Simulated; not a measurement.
## Single-point calculation, with input and output: CH$_{7}$NO$_{2}$Si

- system: CH$_{7}$NO$_{2}$Si
- method: RKS PBE0-D4/def2-TZVPP

The geometry is a transition state. The reaction was set up to form C2–H4 and to break Si1–C2 and N3–H4 (atoms counted from 1 in the order of the input); sticks are drawn by distance alone. The geometry comes from this level: PBE0-D4/def2-TZVP.

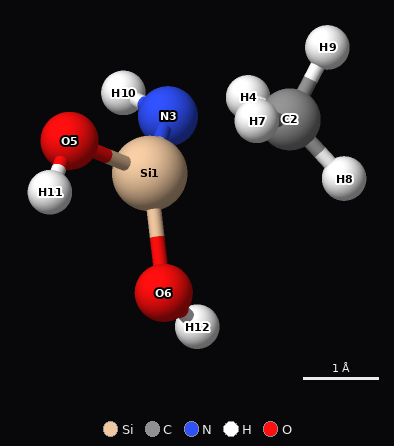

**Figure 1.** The structure (ball-and-stick view, seen at an oblique angle; atoms are numbered from 1 in the order of the input). Bond lengths as drawn: C–H 1.09 to 1.29 Å, H–N 1.00 Å, H–O 0.96 Å, N–Si 1.61 Å and O–Si 1.63 to 1.64 Å.

**Summary**

```json
{"quantity": "outcome", "value": "converged"}
{"quantity": "total energy", "value": "−14606.6464 eV"}
{"quantity": "mean-field energy", "value": "−14606.4450 eV"}
{"quantity": "dispersion energy", "value": "−0.2014 eV"}
{"quantity": "SCF solution under orbital rotations", "value": "stable"}
{"quantity": "HOMO", "value": "−6.66 eV"}
{"quantity": "LUMO", "value": "0.44 eV"}
{"quantity": "hardware", "value": "8 threads of Intel Xeon @ 2.50GHz, 31 GiB of memory available, shared host"}
{"quantity": "wall time", "value": "2.1 s (CPU time 13 s)"}
{"quantity": "peak memory", "value": "0.67 GiB"}
```

**The input**
```yaml
crystal:
  periodic: [false, false, false]
  atoms:
    - {symbol: Si, position_ang: [-0.418222, 0.572518, 0.154076]}
    - {symbol: C, position_ang: [0.962082, -1.031914, -0.231708]}
    - {symbol: N, position_ang: [-0.447071, 0.921997, -1.418035]}
    - {symbol: H, position_ang: [0.507877, -0.177815, -1.087880]}
    - {symbol: O, position_ang: [0.308806, 1.472395, 1.302483]}
    - {symbol: O, position_ang: [-1.587554, -0.232086, 0.971463]}
    - {symbol: H, position_ang: [1.369733, -0.845810, 0.765218]}
    - {symbol: H, position_ang: [0.402406, -1.964193, -0.242230]}
    - {symbol: H, position_ang: [1.844767, -1.130012, -0.872834]}
    - {symbol: H, position_ang: [-0.696732, 1.737025, -1.950274]}
    - {symbol: H, position_ang: [-0.005902, 1.334919, 2.198956]}
    - {symbol: H, position_ang: [-2.240088, -0.657125, 0.410766]}
basis:
  gaussian: {orbitals: def2-TZVPP}
hamiltonian: {xc: pbe0, dispersion: d4}
output: {orbitals: {seedname: orbitals}}
```

Command:
```bash
dft run in.yaml --threads 8 --pin off --events-out ev --progress --plain --max-ram 19148MiB
```

**What the program printed**
```
Functional definition: PBE0
  name "PBE0"
  cite "Adamo & Barone, J. Chem. Phys. 110, 6158 (1999) doi:10.1063/1.478522"
  cite "Perdew, Burke & Ernzerhof, Phys. Rev. Lett. 77, 3865 (1996) doi:10.1103/PhysRevLett.77.3865"
  parent pbe
  parameter a = 0.25
  parameter kappa = 0.804
  parameter beta = 0.06672455060314922
  exchange = (1 - a)*pbe_x(kappa = kappa, mu = beta*pi^2/3) + a*exact_x
  correlation = pbe_c(beta = beta)
1341 factors; their error is unknown
mean field evaluation 1: about -14590.2946 eV, gradient 9.6e1 eV
mean field evaluation 2: about -14571.6249 eV, gradient 1.3e2 eV
mean field evaluation 4: about -14606.2892 eV, gradient 8.5e0 eV
mean field evaluation 8: about -14606.4188 eV, gradient 1.4e-1 eV
mean field evaluation 16: about -14606.4450 eV, gradient 7.2e-5 eV
mean field -14606.44500645 eV, -536.7769533831 hartree, gradient 2.8e-5 eV, S^2 0.000000; 0 other end points of the search recorded, 0 dependent functions left out
reference -14606.44503692 eV, -536.7769545028 hartree; 25, 25 occupied and 239, 239 virtual orbitals, 1341 factors
Total energy: -14606.64642844 eV, -536.7843555046 hartree
```

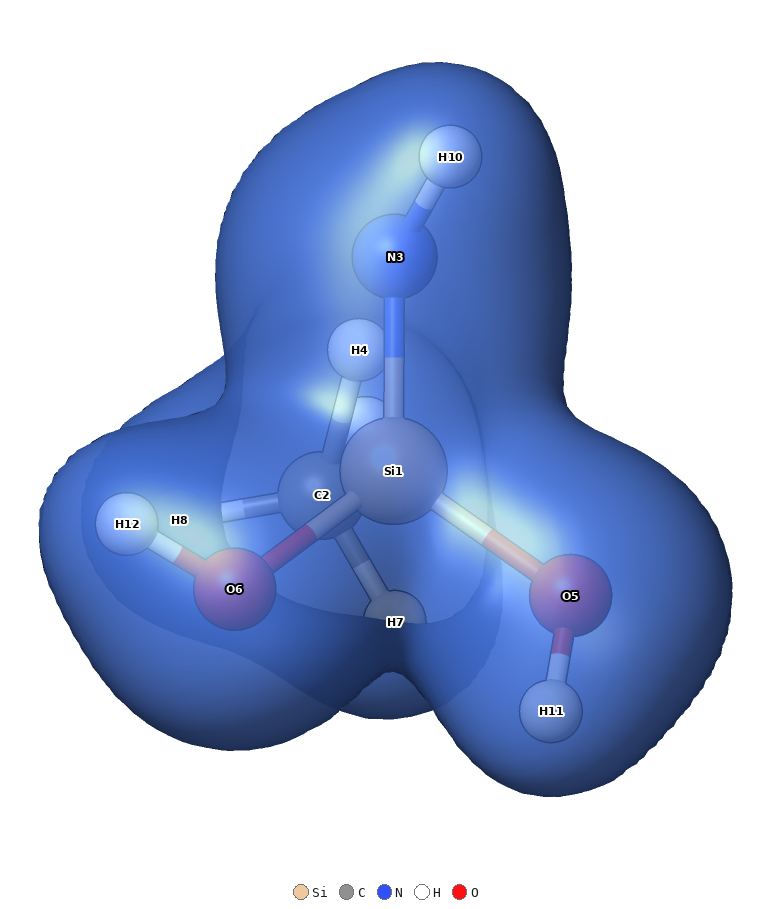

**Figure 2.** Isosurface of the electron density at 0.1 e/Å³ (blue), seen at an oblique angle. At this value the surface is in one piece. On the grid the lowest density along these lines, outside the cores, is 0.45 e/Å³ (C···Si, 2.15 Å), 1.2 e/Å³ (Si–N, 1.61 Å), 1.1 e/Å³ (Si–O, 1.63 Å) and 2.5 e/Å³ (O–H, 0.96 Å).

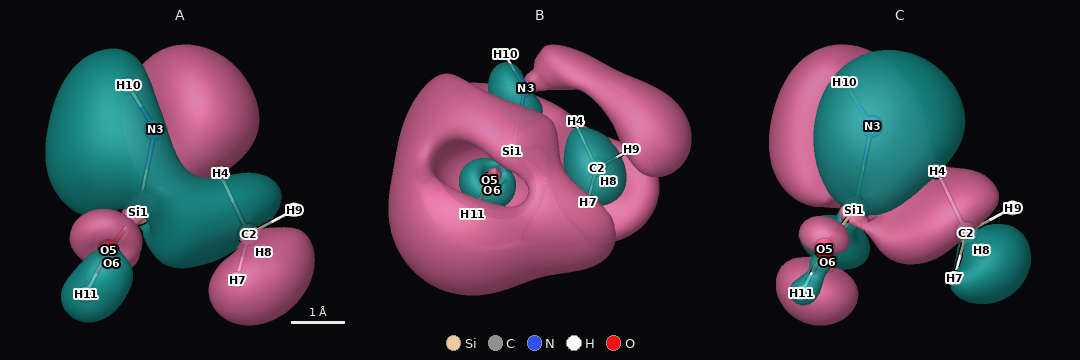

**Figure 3.** Three frontier orbitals at ±0.05 Å⁻³ᐟ² (teal and pink are the two phases). A is the HOMO−1 (−7.20 eV). C is the HOMO (−6.66 eV). B is the LUMO (0.44 eV). It lies mainly on Si1 (20 %), H12 (20 %), H11 (15 %), O6 (10 %) and O5 (10 %). The HOMO–LUMO gap is 7.10 eV between the orbital energies.

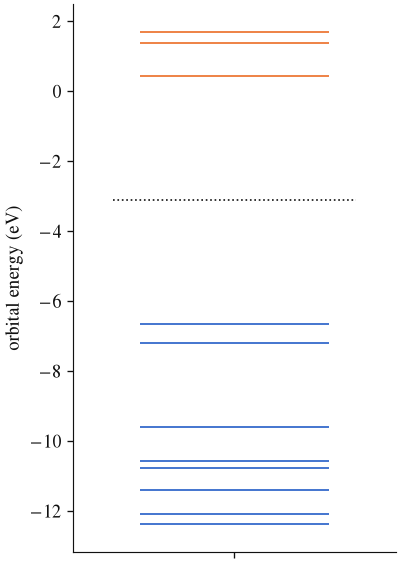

**Figure 4.** Orbital energies near the frontier; the dotted line parts filled from empty levels, and levels within 0.02 eV of each other stand side by side. Highest filled −6.66 eV, lowest empty 0.44 eV, 7.10 eV apart.
